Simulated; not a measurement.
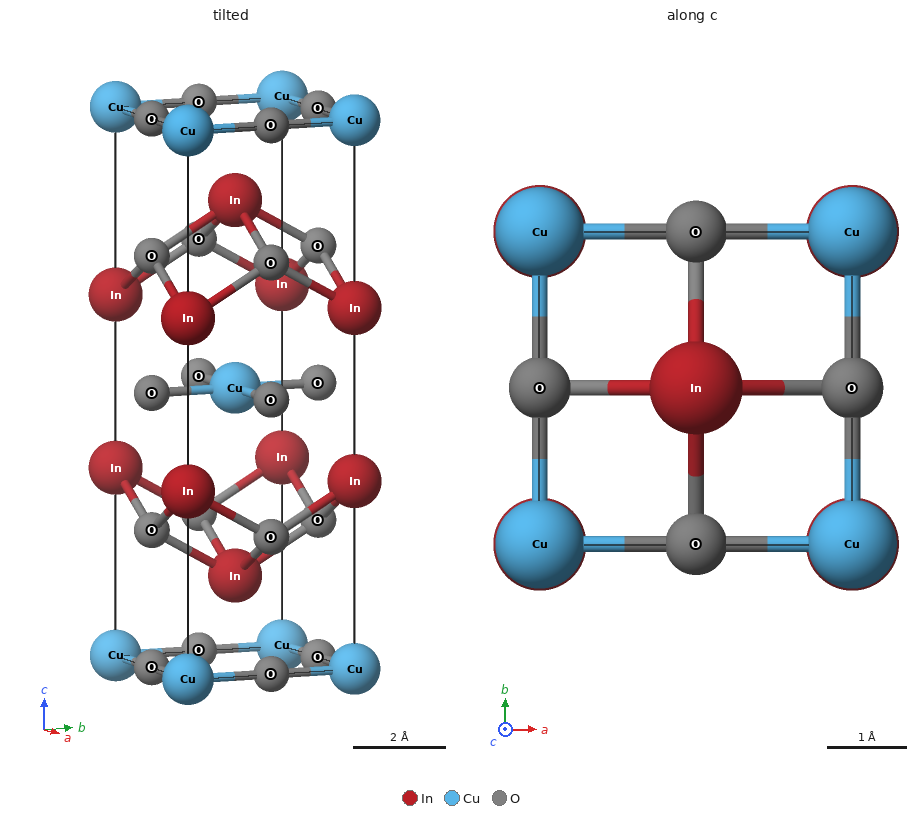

Drawn in the ball-and-stick manner and seen slightly off an axis and along the c axis. The conventional unit cell is outlined; an atom on or near a face, edge or corner is repeated at each equivalent position.

### Determine the stoichiometry.

In$_{2}$CuO$_{4}$. The cell holds 4 In, 2 Cu, 8 O, counting shared atoms by their share.

### What lattice type does the structure have?

Body-centred tetragonal.

### Space group?

I4/mmm (No. 139), with In on 4e, Cu on 2a, O on 4c and O on 4d.

The initial geometry was a structure as deposited in the Crystallography Open Database. Earlier steps of the study may have refined or changed the cell and positions. The program was used for an electronic-structure calculation on it.

At this level of theory the cell isn't at rest (stretched, at -19 GPa), so its distances can differ from those at equilibrium, the more so the softer the solid.

Time and hardware: the run behind this (7 atoms in its input) took 9.4 min of wall time on one thread of Arm Neoverse V1, with a peak memory of 1.4 GiB. The host was shared, so the time is rough. The program was a development build.
